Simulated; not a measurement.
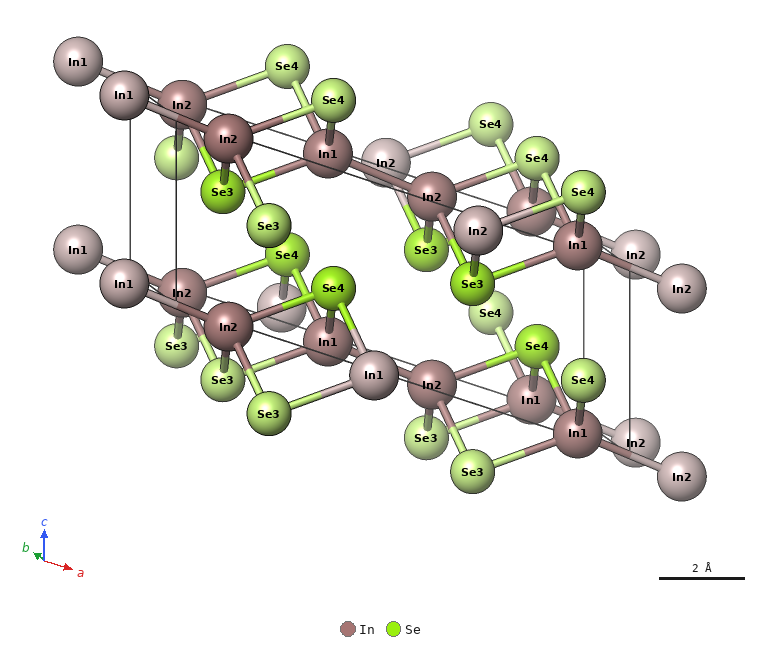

*The structure (ball-and-stick view of the cell 2 times as large as that of the calculation, set on its symmetry axes, seen slightly off an axis; neighbours outside the cell are drawn fainter; atoms are numbered from 1 in the order of the input). An atom can appear more than once, as a periodic image.*

Near neighbours in the periodic cell (some may lie outside the picture): In has 1 In at 2.81 Å and 3 Se at 2.69 to 2.72 Å; Se has 3 In at 2.69 to 2.72 Å.

Single-point calculation, with input and output: InSe

System: InSe (C2/m, 4 atoms in the cell).
Method: DFT, PBE, plane waves, PAW, no spin polarisation.

The structure derives from an entry of the Crystallography Open Database. Some settings of this run were made unusual or wrong on purpose. Figures and captions count atoms from 1; the log counts them from 0 in places.

Output:
```
Engine: dft, aarch64-unknown-linux-gnu
Pseudopotentials: kind: paw
Pseudopotential: In, paw, valence charge 13, recommended cutoff 420 eV (normal), In.paw
Pseudopotential: Se, paw, valence charge 16, recommended cutoff 420 eV (normal), Se.paw
Functional definition: PBE
  parameter kappa = 0.804
  parameter beta = 0.06672455060314922
  exchange = pbe_x(kappa = kappa, mu = beta*pi^2/3)
  correlation = pbe_c(beta = beta)
Crystal: 4 atoms, lattice volume = 104.274 Å³
Basis set: ecut = 420 eV, 2051 PW (Γ), exchange–correlation on 90×90×64 points (8 copies of the dense FFT grid, shifted against one another)
Bands: 33, of which v1, the nominal top of the filled ones, is band 29 counted from 1 (28 counted from 0)
Symmetry: 4 space group operations
Space group: C2/m (ITA 12), of the structure as read, at distance tolerance 4.7e-5 Å
k-points: 1
Non-local potential: In, projectors of the file, l = 0: 2, l = 1: 2, l = 2: 2, l = 3: 2
Non-local potential: Se, projectors of the file, l = 0: 2, l = 1: 2, l = 2: 3, l = 3: 1
PAW form: soft (Blöchl's): semilocal exchange-correlation on the pseudo side does not see the compensation charge
PAW one-centre angular grid: In, 590 points (default); XC on 64 Gauss nodes
PAW one-centre angular grid: Se, 590 points (default); XC on 64 Gauss nodes
Initial density: superposition of atomic densities (neutral atoms: chi_scale 0, normalization atom), corrected by the library's trained network
Initial wavefunctions: pseudopotential atomic-orbital guess
Functional: x = pbe(κ = 0.804, μ = 0.2195149727645171), c = pbe(β = 0.06672455060314922)
SCF iter   1: F=—  HF=-22135.935674 eV  |F-HF|=—  |Δ(HF+E_count)|=         —  Δρ=1.96e-2  dr2=3.72e-1  ethr=1.77e-3  ⟨swp⟩=8.0  Hψ=124  notcnv=0
preconditioner: auto → Resta (q_TF=auto, 2.474 Å⁻¹)  ε∞=3.7  [insulator: Δε(μ)=4.017 eV  Ē_g=13.711 eV  σ=0.050 eV  W_gap=1.00  n_scr=32 (ndim 8)  ℏωp=22.4 eV  f_vac=0.011  D(μ)=0.00/eV (n_scr^D=0)  ε∞_Penn≈3.7]
SCF iter   2: F=—  HF=-22135.896427 eV  |F-HF|=—  |Δ(HF+E_count)|=   3.92e-2  Δρ=1.12e-2  dr2=1.19e-1  ethr=6.42e-4  ⟨swp⟩=2.0  Hψ=45  notcnv=0
SCF iter   3: F=—  HF=-22135.910869 eV  |F-HF|=—  |Δ(HF+E_count)|=   1.44e-2  Δρ=1.84e-3  dr2=4.22e-3  ethr=2.06e-4  ⟨swp⟩=3.0  Hψ=47  notcnv=0
SCF iter   4: F=—  HF=-22135.913877 eV  |F-HF|=—  |Δ(HF+E_count)|=   3.01e-3  Δρ=6.53e-4  dr2=5.86e-4  ethr=7.27e-6  ⟨swp⟩=2.0  Hψ=55  notcnv=0
SCF iter   5: F=—  HF=-22135.914613 eV  |F-HF|=—  |Δ(HF+E_count)|=   7.36e-4  Δρ=1.35e-4  dr2=2.73e-5  ethr=1.01e-6  ⟨swp⟩=2.0  Hψ=63  notcnv=0
SCF iter   6: F=—  HF=-22135.914650 eV  |F-HF|=—  |Δ(HF+E_count)|=   3.69e-5  Δρ=5.67e-5  dr2=4.28e-6  ethr=4.70e-8  ⟨swp⟩=2.0  Hψ=62  notcnv=0
SCF iter   7: F=—  HF=-22135.914651 eV  |F-HF|=—  |Δ(HF+E_count)|=   1.21e-6  Δρ=2.44e-5  dr2=6.53e-7  ethr=7.37e-9  ⟨swp⟩=2.0  Hψ=62  notcnv=0
SCF iter   8: F=-22135.914652 eV  HF=-22135.914652 eV  |F-HF|=6.61e-8  |Δ(HF+E_count)|=   9.65e-7  Δρ=6.66e-6  dr2=6.56e-8  ethr=1.80e-10  ⟨swp⟩=5.0  Hψ=127  notcnv=0
SCF 1 converged in 8 iterations: F = -22135.914652 eV  dr2 = 6.56e-8
  greatest PAW one-centre occupation: 1.000 electrons in one spin orbital (limit 2), on the Se atom at site 3 (counted from 0), in its partial waves of l = 2
SCF converged after 8 iterations
Free energy (F): -22135.914652 eV
Harris-Foulkes:  -22135.914652 eV  (|F-HF|=6.61e-8)
Internal energy: -22135.914652 eV  (E = F + TS)
E sigma→0 (E₀):  -22135.914652 eV
Fermi energy:    9.004193 eV
--- Per-component energies (eV) ---
  E_band       = -824.982356
  E_kinetic    = 721.912564
  E_local      = -7256.603919  (includes V_loc(G=0)·N_el)
  E_nonlocal   = -458.169450
  E_hartree    = 3363.863007
  E_xc         = -641.664288
  E_vxc        = -397.958653  (∫ρ·V_xc dr)
  E_paw        = -12127.956186  (= ΣΔE_a)
  E_vpaw       = -161.881784  (= ΣTr[D̂ρ^β])
  E_aug_tail   = -0.001138  (compensation charges beyond the density's cutoff)
  E_ewald      = -5737.295244
  E_smearing   = -0.000000  (= −TS)
  E_closure    = 0.000000  (closes the sum)
  Σ components = -22135.914652   (vs F -22135.914652, Δ=0.00e0)
--- Forces (eV/Å), atoms counted from 1 ---
  atom   1  In     0.16460904    -0.00000000    -1.45677543
  atom   2  In    -0.16460904     0.00000000     1.45677543
  atom   3  Se     0.53869091     0.00000000    -1.99933107
  atom   4  Se    -0.53869091    -0.00000000     1.99933107
  max |Σ_I F_I| component: 2.07e-24 eV/Å
--- Stress (GPa, compression-positive) ---
       -1.067108       0.000000      -9.578253
        0.000000       9.522082      -0.000000
       -9.578252      -0.000000       4.336313
  P = ⅓ Tr σ = 4.2638 GPa (42.638 kbar)
```

This output came from the following input.

Input:
```yaml
crystal:
  lattice:
    - [5.938306268193, -2.071075869577, 0.006414627750915]
    - [5.938306268193, 2.071075869577, 0.006414627750915]
    - [-1.613879119973, 1.92274137741e-17, 4.237491127647]
  atoms:
    - { symbol: In, position: [0.8851172356707, 0.8851172356707, 0.02302973237835] }
    - { symbol: In, position: [0.1148827643293, 0.1148827643293, 0.9769702676217] }
    - { symbol: Se, position: [0.6533965308908, 0.6533965308908, 0.6350909985066] }
    - { symbol: Se, position: [0.3466034691092, 0.3466034691092, 0.3649090014934] }
basis:
  ecutwfc: 420
  ecutrho_ratio: 4
kpoints:
  mp_grid: { grid: [1, 1, 1] }
hamiltonian:
  xc: pbe
scf:
  occupations: { method: gaussian, width: 0.05 }
  max_iter: 50
output:
  forces: true
  stress: true
```

Launch command:
```bash
dft run input.yaml --threads 4 --pin off --max-ram 8192MiB --backend cpu --events-out ev --progress --plain --runs-dir out
```

Outcome:

- outcome: converged
- space group (tolerance 0.01 Å): C2/m (12)
- electrons treated: 58
- free energy: −22135.9147 eV
- Fermi energy: 9.004 eV
- pressure: 4.26 GPa
- largest force (length of the vector): 2.071 eV/Å
- hardware: 4 threads of Arm Neoverse V1, 24 GiB of memory available, shared host
- peak memory: 0.33 GiB

What went wrong:

A setting was made wrong on purpose: one k-point for a small cell (`kpoints.mp_grid.grid`). One point cannot sample the zone of a small cell. The program still converged, but the numbers can't be taken as results for the intended system.

Time and hardware: the run behind this (4 atoms in its input) needed 0.44 s on 4 threads of Arm Neoverse V1. The machine was shared, and the program was a development build.
